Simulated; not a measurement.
## Single-point calculation of Al

Al (2 atoms in the cell), computed with DFT PBE, scalar-relativistic, plane waves, PAW, no spin polarisation.

The structure derives from a Materials Project entry. Figures and captions count atoms from 1; the log counts them from 0 in places.

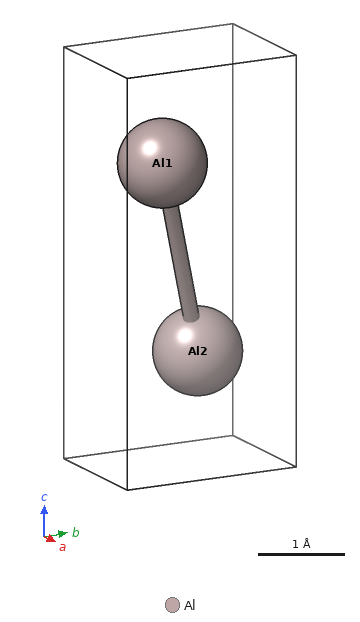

Figure 1. The input geometry (ball-and-stick view of the cell of the calculation, seen slightly off an axis; atoms are numbered from 1 in the order of the input). Near neighbours in the crystal (not all of them lie inside the picture): Al has 12 Al at 2.81 to 2.93 Å.

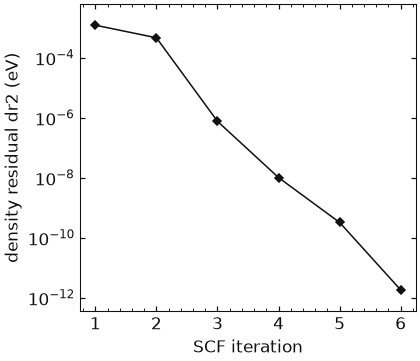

Figure 2. Convergence of the self-consistent field: density residual dr2 against the SCF iteration. The residual falls at every step.

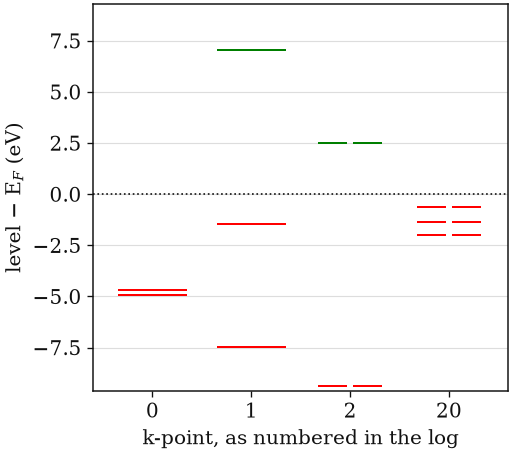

Figure 3. Kohn–Sham levels near the Fermi level (dotted) at the few k-points that the log prints; levels within 0.02 eV of each other stand side by side. The system is metallic on the full mesh.

The input and output of the run follow.

Input file
```yaml
crystal:
  lattice:
    - [2.8124553515, 0.0, 0.0]
    - [-1.4062276757, 2.4356577814, 0.0]
    - [0.0, 0.0, 4.86685]
  atoms:
    - { symbol: Al, position: [0.66666667, 0.33333333, 0.75] }
    - { symbol: Al, position: [0.33333333, 0.66666667, 0.25] }
basis:
  ecutwfc: 420
kpoints:
  mp_grid: { grid: [6, 6, 4] }
hamiltonian:
  xc: pbe
scf:
  occupations: { method: gaussian, width: 0.1 }
output:
  forces: true
  stress: true
  eigenvalues: true
```

Launched with:
```bash
dft run input.yaml --threads 2 --pin off --max-ram 5120MiB --backend cpu --events-out ev --progress --plain --runs-dir out
```

The program's output
```
Engine: dft, x86_64-unknown-linux-gnu
Pseudopotentials: kind: paw
Pseudopotential: Al, paw, valence charge 3, recommended cutoff 420 eV (normal), Al.paw
Functional definition: PBE
  parameter kappa = 0.804
  parameter beta = 0.06672455060314922
  exchange = pbe_x(kappa = kappa, mu = beta*pi^2/3)
  correlation = pbe_c(beta = beta)
Crystal: 2 atoms, lattice volume = 33.339 Å³
Basis set: ecut = 420 eV, 665 PW (Γ), exchange–correlation on 40×40×72 points (8 copies of the dense FFT grid, shifted against one another)
Bands: 7, of which v1, the nominal top of the filled ones, is band 3 counted from 1 (2 counted from 0)
Symmetry: 24 space group operations
Space group: P63/mmc (ITA 194), of the structure as read, at distance tolerance 3.2e-5 Å
k-points: 21 of 144
Non-local potential: Al, projectors of the file, l = 0: 2, l = 1: 2, l = 2: 1
PAW form: soft (Blöchl's): semilocal exchange-correlation on the pseudo side does not see the compensation charge
PAW one-centre angular grid: Al, 110 points (default); XC on 64 Gauss nodes
Initial density: superposition of atomic densities (neutral atoms: chi_scale 0, normalization atom), corrected by the library's trained network
Initial wavefunctions: pseudopotential atomic-orbital guess
Functional: x = pbe(κ = 0.804, μ = 0.2195149727645171), c = pbe(β = 0.06672455060314922)
SCF iter   1: F=—  HF=-1074.953672 eV  |F-HF|=—  |Δ(HF+E_count)|=         —  Δρ=1.74e-3  dr2=1.21e-3  ethr=1.77e-3  ⟨swp⟩=5.5  Hψ=1288  notcnv=0
preconditioner: auto → none  [metal: Δε(μ)=0.074 eV  Ē_g=9.021 eV  σ=0.100 eV  W_gap=0.39  n_scr=2 (ndim 8)  ℏωp=15.8 eV  f_vac=0.000  D(μ)=1.23/eV (n_scr^D=10)  sad-step TF]
SCF iter   2: F=—  HF=-1074.953506 eV  |F-HF|=—  |Δ(HF+E_count)|=   1.66e-4  Δρ=1.07e-3  dr2=4.60e-4  ethr=2.01e-5  ⟨swp⟩=1.1  Hψ=317  notcnv=0
SCF iter   3: F=—  HF=-1074.953370 eV  |F-HF|=—  |Δ(HF+E_count)|=   1.36e-4  Δρ=4.82e-5  dr2=7.54e-7  ethr=7.67e-6  ⟨swp⟩=1.4  Hψ=161  notcnv=0
SCF iter   4: F=—  HF=-1074.953362 eV  |F-HF|=—  |Δ(HF+E_count)|=   8.04e-6  Δρ=9.49e-6  dr2=1.00e-8  ethr=1.26e-8  ⟨swp⟩=2.2  Hψ=205  notcnv=0
iter 5 did not close the SCF: its close was put off for the readings that it lacked (scf_convergence_deferred on its scf_iter line)
SCF iter   5: F=-1074.953362 eV  HF=-1074.953362 eV  |F-HF|=7.03e-11  |Δ(HF+E_count)|=   2.04e-8  Δρ=1.02e-6  dr2=3.19e-10  ethr=1.67e-10  ⟨swp⟩=2.1  Hψ=207  notcnv=0
SCF iter   6: F=-1074.953362 eV  HF=-1074.953362 eV  |F-HF|=4.55e-13  |Δ(HF+E_count)|=  4.84e-11  Δρ=9.13e-8  dr2=1.79e-12  ethr=5.31e-12  ⟨swp⟩=1.7  Hψ=545  notcnv=0
SCF 1 converged in 6 iterations: F = -1074.953362 eV  dr2 = 1.79e-12
  greatest PAW one-centre occupation: 0.460 electrons in one spin orbital (limit 2), on the Al atom at site 1 (counted from 0), in its partial waves of l = 0
SCF converged after 6 iterations
Free energy (F): -1074.953362 eV
Harris-Foulkes:  -1074.953362 eV  (|F-HF|=4.55e-13)
Internal energy: -1074.947209 eV  (E = F + TS)
E sigma→0 (E₀):  -1074.950285 eV
Entropy (-TS):   -0.006153 eV (-3.077 meV/atom)
Fermi energy:    7.708650 eV
--- Per-component energies (eV) ---
  E_band       = 20.658905
  E_kinetic    = 45.153176
  E_local      = 19.249251  (includes V_loc(G=0)·N_el)
  E_nonlocal   = 20.928394
  E_hartree    = 0.203997
  E_xc         = -79.362110
  E_vxc        = -57.756222  (∫ρ·V_xc dr)
  E_paw        = -934.665517  (= ΣΔE_a)
  E_vpaw       = -7.323682  (= ΣTr[D̂ρ^β])
  E_aug_tail   = -0.000004  (compensation charges beyond the density's cutoff)
  E_ewald      = -146.454395
  E_smearing   = -0.006153  (= −TS)
  E_closure    = 0.000000  (closes the sum)
  Σ components = -1074.953362   (vs F -1074.953362, Δ=0.00e0)
--- Forces (eV/Å), atoms counted from 1 ---
  atom   1  Al     0.00000000     0.00000000    -0.00000000
  atom   2  Al    -0.00000000    -0.00000000     0.00000000
  max |Σ_I F_I| component: 1.39e-17 eV/Å
--- Stress (GPa, compression-positive) ---
        1.730935      -0.000000      -0.000000
       -0.000000       1.730935      -0.000000
       -0.000000      -0.000000      -1.083827
  P = ⅓ Tr σ = 0.7927 GPa (7.927 kbar)
--- Band table (eV; the first three rows and the last of 21) ---
  k-point 0: bands = ["-3.2250", "2.7666", "3.0161", "18.9138", "19.2502", "19.2502", "19.4306"]
  k-point 1: bands = ["-2.8354", "0.2432", "6.2324", "14.7440", "19.5391", "19.5391", "19.7408"]
  k-point 2: bands = ["-1.6732", "-1.6732", "10.2152", "10.2152", "20.2305", "20.2305", "20.2305"]
  k-point 20: bands = ["5.6952", "5.6952", "6.3580", "6.3580", "7.1027", "7.1027", "17.0515"]
```

Key numbers

```json
{"quantity": "outcome", "value": "converged"}
{"quantity": "space group (tolerance 0.01 Å)", "value": "P6₃/mmc (194)"}
{"quantity": "electrons treated", "value": "6"}
{"quantity": "free energy", "value": "−1074.9534 eV"}
{"quantity": "Fermi energy", "value": "7.709 eV"}
{"quantity": "gap on the k-point mesh", "value": "none (metallic)"}
{"quantity": "pressure", "value": "0.79 GPa"}
{"quantity": "largest force (length of the vector)", "value": "under 0.001 eV/Å"}
{"quantity": "hardware", "value": "2 threads of Intel Xeon @ 2.90GHz (Ice Lake), 16 GiB of memory available, shared host"}
{"quantity": "wall time", "value": "1.8 s (CPU time 2 s)"}
{"quantity": "peak memory", "value": "0.35 GiB"}
```
